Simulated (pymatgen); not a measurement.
# X-ray and neutron powder patterns of BaRu₂As₂

BaRu₂As₂, tetragonal, space group I4/mmm (No. 139), with a = 4.171 Å and c = 12.425 Å (computed by DFT). Both patterns were computed from this one structure by kinematic theory, for Cu Kα radiation (1.5418 Å) and neutrons of 1.494 Å (nuclear scattering alone). The axis d doesn’t depend on the wavelength, so lines of the same planes stand at the same place.

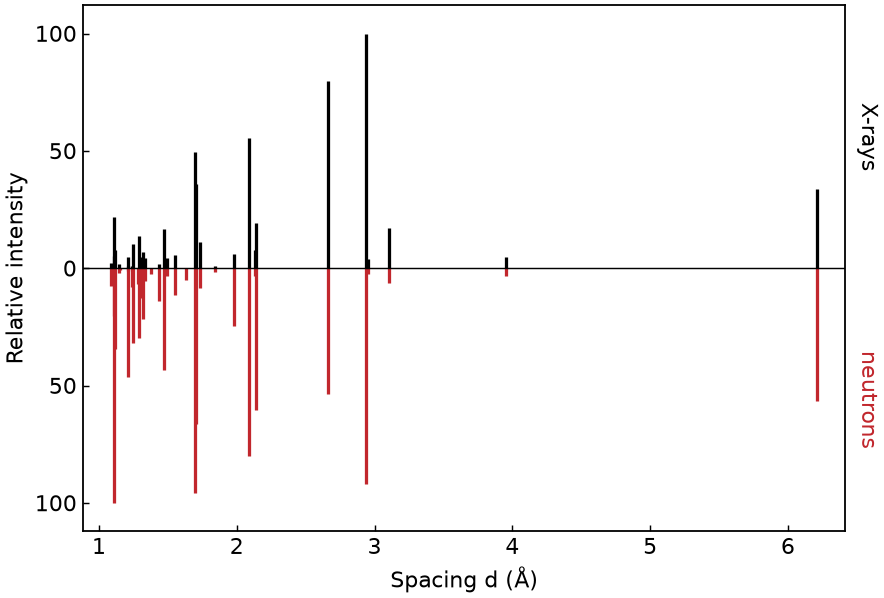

In the range that both cover, (103) (d = 2.939 Å) is the strongest line with X-rays and (316) (d = 1.113 Å) with neutrons. (316) goes from 22 % with X-rays to 100 % with neutrons. (112) goes from 80 % with X-rays to 54 % with neutrons. X-rays scatter from electrons, so Ba with 56 of them outweighs As with 33, and the atoms' scattering falls off towards small d. Neutrons scatter from nuclei, without such a fall-off, and with scattering lengths that have nothing to do with the number of electrons: 5.1 fm for Ba, 7.0 fm for Ru and 6.6 fm for As. The X-ray pattern was computed with a B factor of 0.7 Å², the neutron pattern with the atoms at rest. Both patterns are scaled to their strongest line in the range shown; lines under about 0.5 % are missing.

What the underlying runs cost (pymatgen, BaAs2Ru2), all on 1 thread of Arm Neoverse V1, shared host:

| run | wall time |
| --- | --- |
| X-ray powder pattern | 1.4 s |
| neutron powder pattern | 1.4 s |
